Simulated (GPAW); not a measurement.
FeHO2 (P2_1), O K edge of atom 3, with 1 H at 1.00 Å, 1 H at 1.62 Å and 2 Fe at 2.01 Å (distorted tetrahedral, site symmetry 1). Method: GPAW, LDA + U (Fe 4 eV), full core hole (charged cell), 16-atom cell with 5.0 Å between holes, 3×3×3 k points, dipole transitions, Gaussian full width 0.9 eV up to 4 eV, rising linearly to 3.5 eV at 25 eV.

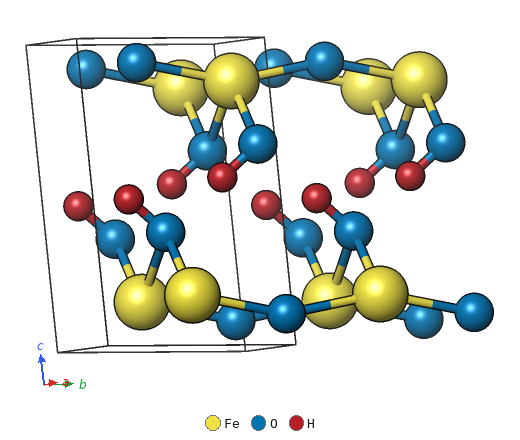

The structure (iron yellow, oxygen blue, hydrogen red). 2×2×1 cells are drawn.

```
Fe O H
1.0
     3.05397    0.00000    0.00000
     0.00000    3.93189    0.00000
    -1.52635    0.00000    6.15132
Fe O H
2 4 2
Direct
  0.82306 0.25251 0.14514
  0.17694 0.75251 0.85486
  0.42932 0.25209 0.35896
  0.57068 0.75209 0.64104
  0.20823 0.25042 0.91600
  0.79177 0.75042 0.08400
  0.48230 0.05935 0.46552
  0.51770 0.55935 0.53448
```

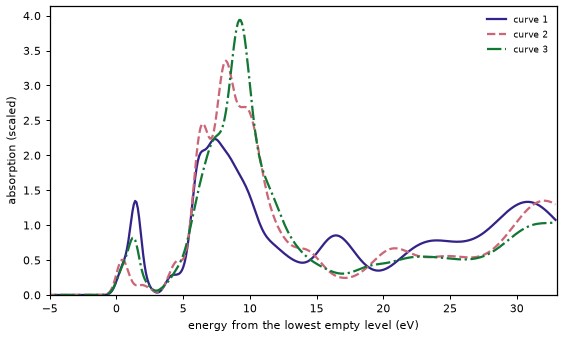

Energy from the lowest empty level; a common scale on which the isotropic spectrum has a mean of 1 over the first 20 eV.

**Question.** The curves are for the electric vector along different Cartesian axes of the cell as given, averaged over the symmetry-equivalent atoms. Which is which?

Curve 1: along x, main maxima 1.4 eV (1.35), 7.4 eV (2.23) and 16.4 eV (0.85). Curve 2: along y, main maxima 0.4 eV (0.50), 6.5 eV (2.45), 8.2 eV (3.35) and 20.9 eV (0.67). Curve 3: along z, main maxima 1.3 eV (0.82) and 9.2 eV (3.94). A K edge sees empty p states; the first features are O p mixed into the empty d states of the Fe neighbours, and the broad ones above probably into the cations' higher empty bands. Each direction probes the empty orbitals that point along it. The hole lies in one spin channel, while the script sums the empty states of both and takes the lower zero; where the two channels are split, this blurs and shifts the curve. The crystal has 2 inequivalent O sites and not all are shown here, while a measurement adds them all.

Run times and hardware (GPAW, LDA+U, spin-polarised, FeHO2, cutoff 500 eV), all on 4 MPI ranks of Intel Xeon Platinum 8375C at 2.90GHz (Ice Lake), shared host:

| run | atoms | k-mesh | spectrum's k-mesh | empty bands | core hole | wall time |
| --- | --- | --- | --- | --- | --- | --- |
| SCF | 8 | 6×4×3 | – | – | – | 34 s |
| core-level spectrum | 16 | 3×3×2 | 3×3×3 | 111 | FCH | 2.2 min |

[Banner, clock and machine lines of the logs are left out without a mark of their own.]

[Logs are printed without paths, hosts, clocks, repeated set-up lines and the standing remarks that a program may print on its own settings, such as how far it seeks lower states.]

[Hosts, paths, dates, database ids (printed as entryN), source tags and the programs' standing remarks are cut or masked in the printed files.]

[Lists of maxima count a maximum above −3 eV only where it reaches 4 % of the highest in the window and stands out from its surroundings by 2 % of it (1.5 % where it reaches 55 %); shoulders and weaker maxima are passed over, and of the rest the first, up to two pre-edge ones and the few strongest are named.]
